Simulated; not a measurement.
AlNH4: single-point calculation

The run: single-point calculation of AlNH4. Method and program: RKS wB97M-V/def2-TZVPP.

The geometry comes from this level: PBE0-D4/def2-TZVP.

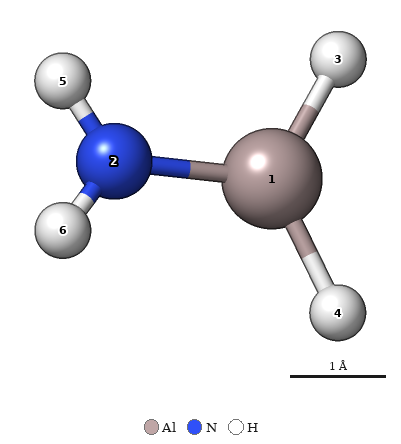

The input geometry (ball-and-stick view, seen at a tilt; atoms are numbered from 1 in the order of the input). Sticks mark near contacts. Bond lengths as drawn: Al–H 1.58 Å, Al–N 1.77 Å and H–N 1.01 Å.

**Input**
```yaml
crystal:
  periodic: [false, false, false]
  atoms:
    - {symbol: Al, position_ang: [-0.814927, -1.198380, 0.665874]}
    - {symbol: N, position_ang: [-1.390714, 0.457573, 0.451548]}
    - {symbol: H, position_ang: [-1.106372, -2.240911, -0.489655]}
    - {symbol: H, position_ang: [-0.040092, -1.543580, 2.002968]}
    - {symbol: H, position_ang: [-1.894686, 0.793178, -0.353319]}
    - {symbol: H, position_ang: [-1.261962, 1.202286, 1.117409]}
basis:
  gaussian: {orbitals: def2-TZVPP}
hamiltonian: {xc: {name: wB97M-V}}
```

Hardware: 4 threads of Intel Xeon @ 2.50GHz, 180 GiB of memory available, shared host.

Run as:
```bash
dft run in.yaml --threads 4 --pin off --events-out ev --progress --plain --max-ram 9574MiB
```

**What the program printed**
```
Functional definition: wB97M-V
  name "wB97M-V"
  cite "Mardirossian & Head-Gordon, J. Chem. Phys. 144, 214110 (2016) doi:10.1063/1.4952647"
  cite "Becke, J. Chem. Phys. 107, 8554 (1997) doi:10.1063/1.475007"
  cite "Vydrov & Van Voorhis, J. Chem. Phys. 133, 244103 (2010) doi:10.1063/1.3521275"
  # Of w^i u^j: cxij and so on, Table III.
  parameter omega = 0.3/bohr
  parameter cx = 0.15
  parameter cx01 = 1.007
  parameter cx10 = 0.259
  parameter css00 = 0.443
  parameter css04 = -1.437
  parameter css10 = -4.535
  parameter css20 = -3.390
  parameter css43 = 4.278
  parameter cos00 = 1.000
  parameter cos10 = 1.358
  parameter cos20 = 2.924
  parameter cos21 = -8.812
  parameter cos60 = -1.390
  parameter cos61 = 9.142
  parameter b = 6.0
  parameter c = 0.01
  gx(w, u) = 1 - cx + cx01*u + cx10*w
  gss(w, u) = css00 + css04*u^4 + css10*w + css20*w^2 + css43*w^4*u^3
  gos(w, u) = cos00 + cos10*w + (cos20 + cos21*u)*w^2 + (cos60 + cos61*u)*w^6
  exchange = spin_sum(e_x_unif_sr(omega)*gx(b97_w, b97_u_x)) + cx*exact_x_sr(omega) + exact_x_lr(omega)
  correlation = spin_sum(e_c_pw_mod_same_spin*gss(b97_w, b97_u_same))
      + integral(e_c_pw_mod_opposite_spin*gos(b97_w_opposite, b97_u_opposite)) + vv10(b, c)
663 factors; their error is unknown
177 factors; integrals over basis functions are off by at most 1.5e-5 eV
mean field evaluation 1: about -8147.1272 eV, gradient 5.2e1 eV
mean field evaluation 2: about -8145.9738 eV, gradient 5.6e1 eV
mean field evaluation 4: about -8152.3043 eV, gradient 4.5e-1 eV
mean field evaluation 8: about -8152.3126 eV, gradient 1.9e-1 eV
mean field -8152.31264419 eV, -299.5919638382 hartree, gradient 1.6e-5 eV, S^2 0.000000; 0 other end points of the search recorded, 0 dependent functions left out
reference -8152.31269178 eV, -299.5919655869 hartree; 12, 12 occupied and 117, 117 virtual orbitals, 663 factors
Total energy: -8152.31269178 eV, -299.5919655869 hartree
```

**Summary**

```csv
quantity,value
outcome,converged
total energy,−8152.3127 eV
SCF solution under orbital rotations,stable
wall time,3.7 s (CPU time 11 s)
peak memory,0.49 GiB
```
